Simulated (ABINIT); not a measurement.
# Run report: Cs, positron calculation (part 1 of 2)

Cs (Im-3m, 1 atom in the cell), computed with Kohn-Sham DFT of a periodic cell, PBE, JTH PAW PBE v2.0, no spin polarisation (ABINIT 10.8.3).

The structure derives from a Materials Project entry.

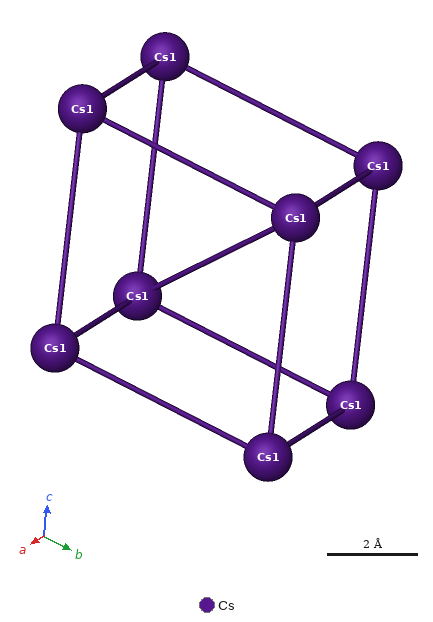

Fig. 1: The structure (ball-and-stick view of the cell of the calculation, seen slightly off an axis; atoms are numbered from 1 in the order of the input). An atom can appear more than once, as a periodic image. Near neighbours in the periodic cell (some may lie outside the picture): Cs has 8 Cs at 5.42 Å.

The input:
```
# Datasets
ndtset 2

# Pseudopotentials
pp_dirpath "./"
pseudos "Cs.GGA_PBE-JTH.xml"

# Structure
acell 10.2397841865 10.2397841865 10.2397841865
rprim
    -0.5773502692     0.5773502692     0.5773502692
     0.5773502692    -0.5773502692     0.5773502692
     0.5773502692     0.5773502692    -0.5773502692
ntypat 1
znucl 55
natom 1
typat 1
xred
            0.0            0.0            0.0

# Plane-wave basis
ecut 16.0
pawecutdg 32.0

# Exchange and correlation
ixc 11

# SCF cycle
nstep 80

# Output
iomode 3
prteig 0
prtebands 0
prtwf 0

# Dataset 1: electrons
kptopt1 1
ngkpt1 4 4 4
nshiftk1 1
shiftk1 0.0 0.0 0.0
nband1 9
occopt1 3
tsmear1 0.00734986
tolvrs1 1.0e-10
prtden1 1

# Dataset 2: positron in the electrons' density
positron2 1
ixcpositron2 3
getden2 1
kptopt2 0
nkpt2 1
kpt2 0.0 0.0 0.0
nband2 1
occopt2 2
occ2 1.0
posocc2 1.0
toldfe2 1.0e-7
nline2 10
nnsclo2 2
optforces2 0
optstress2 0
prtden2 0
```

Command:
```bash
abinit run.abi > log 2>&1
```

The program's output:
```
.Version 10.8.3 of ABINIT
 DATASET    1 : space group Im -3 m (#229); Bravais cI (body-center cubic)
================================================================================
 Values of the parameters that define the memory need for DATASET  1.
     intxc =       0    ionmov =       0      iscf =      17    lmnmax =      18
     lnmax =       6     mgfft =      40  mpssoang =       3    mqgrid =    3001
     natom =       1  nloc_mem =       2    nspden =       1   nspinor =       1
    nsppol =       1      nsym =      48    n1xccc =       1    ntypat =       1
    occopt =       3   xclevel =       2
       mpw =        2539          nfft =       64000          nkpt =           8
 PAW method is used; the additional fine FFT grid is defined by:
   mgfftf=        54    nfftf =    157464
================================================================================
================================================================================

 DATASET    2 : space group Im -3 m (#229); Bravais cI (body-center cubic)
================================================================================
 Values of the parameters that define the memory need for DATASET  2.
     intxc =       0    ionmov =       0      iscf =      17    lmnmax =      18
     lnmax =       6     mgfft =      40  mpssoang =       3    mqgrid =    3001
     natom =       1  nloc_mem =       2    nspden =       1   nspinor =       1
    nsppol =       1      nsym =      48    n1xccc =       1    ntypat =       1
    occopt =       2   xclevel =       2
       mpw =        1246          nfft =       64000          nkpt =           1
 PAW method is used; the additional fine FFT grid is defined by:
   mgfftf=        54    nfftf =    157464
================================================================================
================================================================================

--------------------------------------------------------------------------------
------------- Echo of variables that govern the present computation ------------
--------------------------------------------------------------------------------
 -outvars: echo values of preprocessed input variables --------
            acell      1.0239784186E+01  1.0239784186E+01  1.0239784186E+01 Bohr
              amu      1.32905430E+02
             ecut      1.60000000E+01 Hartree
           getden1          0
           getden2          1
              ixc          11
      ixcpositron1          1
      ixcpositron2          3
           jdtset        1    2
           kptopt1          1
           kptopt2          0
         kptrlatt        4    0    0      0    4    0      0    0    4
          kptrlen1     4.09591367E+01
          kptrlen2     3.00000000E+01
            natom           1
            nband1          9
            nband2          1
           ndtset           2
            ngfft          40      40      40
          ngfftdg          54      54      54
             nkpt1          8
             nkpt2          1
            nline1          4
            nline2         10
           nnsclo1          0
           nnsclo2          2
            nstep          80
             nsym          48
           ntypat           1
           occopt1          3
           occopt2          2
        optforces1          2
        optforces2          0
        optstress1          1
        optstress2          0
        pawecutdg      3.20000000E+01 Hartree
         positron1          0
         positron2          1
           prtden1          1
           prtden2          0
        prtebands           0
           prteig           0
            prtwf           0
            rprim     -5.7735026920E-01  5.7735026920E-01  5.7735026920E-01
                       5.7735026920E-01 -5.7735026920E-01  5.7735026920E-01
                       5.7735026920E-01  5.7735026920E-01 -5.7735026920E-01
           shiftk1     0.00000000E+00  0.00000000E+00  0.00000000E+00
           shiftk2     5.00000000E-01  5.00000000E-01  5.00000000E-01
          spgroup         229
           toldfe1     0.00000000E+00 Hartree
           toldfe2     1.00000000E-07 Hartree
           tolvrs1     1.00000000E-10
           tolvrs2     0.00000000E+00
           tsmear1     7.34986000E-03 Hartree
           tsmear2     1.00000000E-02 Hartree
            typat      1
           useylm           1
            znucl       55.00000

================================================================================

 chkinp: Checking input parameters for consistency, jdtset=   1.

 chkinp: Checking input parameters for consistency, jdtset=   2.

================================================================================
== DATASET  1 ==================================================================

--- !DatasetInfo
iteration_state: {dtset: 1, }
dimensions: {natom: 1, nkpt: 8, mband: 9, nsppol: 1, nspinor: 1, nspden: 1, mpw: 2539, }
cutoff_energies: {ecut:  16.0, pawecutdg:  32.0, }
electrons: {nelect:   9.00000000E+00, charge:   0.00000000E+00, occopt:   3.00000000E+00, tsmear:   7.34986000E-03, }
meta: {optdriver: 0, ionmov: 0, optcell: 0, iscf: 17, paral_kgb: 0, }
...

 Exchange-correlation functional for the present dataset will be:
  GGA: Perdew-Burke-Ernzerhof functional - ixc=11
  J.P.Perdew, K.Burke, M.Ernzerhof, PRL 77, 3865 (1996)

 Real(R)+Recip(G) space primitive vectors, cartesian coordinates (Bohr,Bohr^-1):
 R(1)= -5.9119422  5.9119422  5.9119422  G(1)=  0.0000000  0.0845746  0.0845746
 R(2)=  5.9119422 -5.9119422  5.9119422  G(2)=  0.0845746  0.0000000  0.0845746
 R(3)=  5.9119422  5.9119422 -5.9119422  G(3)=  0.0845746  0.0845746  0.0000000
 Unit cell volume ucvol=  8.2651458E+02 bohr^3
 Angles (23,13,12)=  1.09471221E+02  1.09471221E+02  1.09471221E+02 degrees

 Coarse grid specifications (used for wave-functions):

 getcut: wavevector=  0.0000  0.0000  0.0000  ngfft=  40  40  40
         ecut(hartree)=     16.000   => boxcut(ratio)=   2.17078

 Fine grid specifications (used for densities):

 getcut: wavevector=  0.0000  0.0000  0.0000  ngfft=  54  54  54
         ecut(hartree)=     32.000   => boxcut(ratio)=   2.07092

--- Pseudopotential description ------------------------------------------------
- pspini: atom type   1  psp file is ./Cs.GGA_PBE-JTH.xml
 Pseudopotential format is: paw10
 basis_size (lnmax)=  6 (lmn_size= 18), orbitals=   0   0   1   1   2   2
 Spheres core radius: rc_sph= 2.20660278
 Shapefunction is SIN type: shapef(r)=[sin(pi*r/rshp)/(pi*r/rshp)]**2
 Radius for shape functions =  2.00394208
 Compensation charge density is not taken into account in XC energy/potential

   4.74722240E+02                                ecore*ucvol(ha*bohr**3)
--------------------------------------------------------------------------------

================================================================================

--- !BeginCycle
iteration_state: {dtset: 1, }
solver: {iscf: 17, nstep: 80, nline: 4, wfoptalg: 10, }
tolerances: {tolvrs: 1.00E-10, }
...

     iter   Etot(hartree)      deltaE(h)  residm     nres2
 ETOT  1  -20.441580968878    -2.044E+01 2.138E-02 1.483E-02
 ETOT  2  -20.455000849651    -1.342E-02 2.688E-03 3.654E-03
 ETOT  3  -20.455033418855    -3.257E-05 3.267E-04 1.432E-03
 ETOT  4  -20.455063612321    -3.019E-05 7.837E-05 1.788E-04
 ETOT  5  -20.455068623509    -5.011E-06 1.343E-05 1.114E-05
 ETOT  6  -20.455068862454    -2.389E-07 2.064E-05 4.031E-07
 ETOT  7  -20.455068877773    -1.532E-08 3.261E-06 2.867E-08
 ETOT  8  -20.455068879801    -2.028E-09 4.953E-06 2.057E-09
 ETOT  9  -20.455068879946    -1.444E-10 7.755E-07 1.726E-10
 ETOT 10  -20.455068879961    -1.546E-11 1.177E-06 8.648E-12

 At SCF step   10       nres2   =  8.65E-12 < tolvrs=  1.00E-10 =>converged.

 Cartesian components of stress tensor (hartree/bohr^3)
  sigma(1 1)=  1.59171237E-07  sigma(3 2)=  0.00000000E+00
  sigma(2 2)=  1.59171237E-07  sigma(3 1)=  0.00000000E+00
  sigma(3 3)=  1.59171237E-07  sigma(2 1)=  0.00000000E+00

--- !ResultsGS
iteration_state: {dtset: 1, }
comment   : Summary of ground state results
lattice_vectors:
- [ -5.9119422,   5.9119422,   5.9119422, ]
- [  5.9119422,  -5.9119422,   5.9119422, ]
- [  5.9119422,   5.9119422,  -5.9119422, ]
lattice_lengths: [  10.23978,   10.23978,   10.23978, ]
lattice_angles: [109.471, 109.471, 109.471, ] # degrees, (23, 13, 12)
lattice_volume:   8.2651458E+02
convergence: {deltae: -1.546E-11, res2:  8.648E-12, residm:  1.177E-06, diffor: null, }
etotal    :  -2.04550689E+01
entropy   :   0.00000000E+00
fermie    :   8.20258933E-03
cartesian_stress_tensor: # hartree/bohr^3
- [  1.59171237E-07,   0.00000000E+00,   0.00000000E+00, ]
- [  0.00000000E+00,   1.59171237E-07,   0.00000000E+00, ]
- [  0.00000000E+00,   0.00000000E+00,   1.59171237E-07, ]
pressure_GPa:  -4.6830E-03
xred      :
- [  0.0000E+00,   0.0000E+00,   0.0000E+00, Cs]
cartesian_forces: # hartree/bohr
- [  0.00000000E+00,   0.00000000E+00,   0.00000000E+00, ]
force_length_stats: {min:   0.00000000E+00, max:   0.00000000E+00, mean:   0.00000000E+00, }
...

 Integrated electronic density in atomic spheres:
 ------------------------------------------------
 Atom  Sphere_radius  Integrated_density
    1        2.20660          5.36362984

================================================================================

 ----iterations are completed or convergence reached----

 Mean square residual over all n,k,spin=   20.748E-09; max=  11.765E-07
 reduced coordinates (array xred) for    1 atoms
       0.000000000000      0.000000000000      0.000000000000
 rms dE/dt=  8.5880E-31; max dE/dt=  1.0518E-30; dE/dt below (all hartree)
    1       0.000000000000      0.000000000000      0.000000000000

 cartesian coordinates (angstrom) at end:
    1      0.00000000000000     0.00000000000000     0.00000000000000

 cartesian forces (hartree/bohr) at end:
    1      0.00000000000000     0.00000000000000     0.00000000000000
 frms,max,avg= 0.0000000E+00 0.0000000E+00   0.000E+00  0.000E+00  0.000E+00 h/b
```
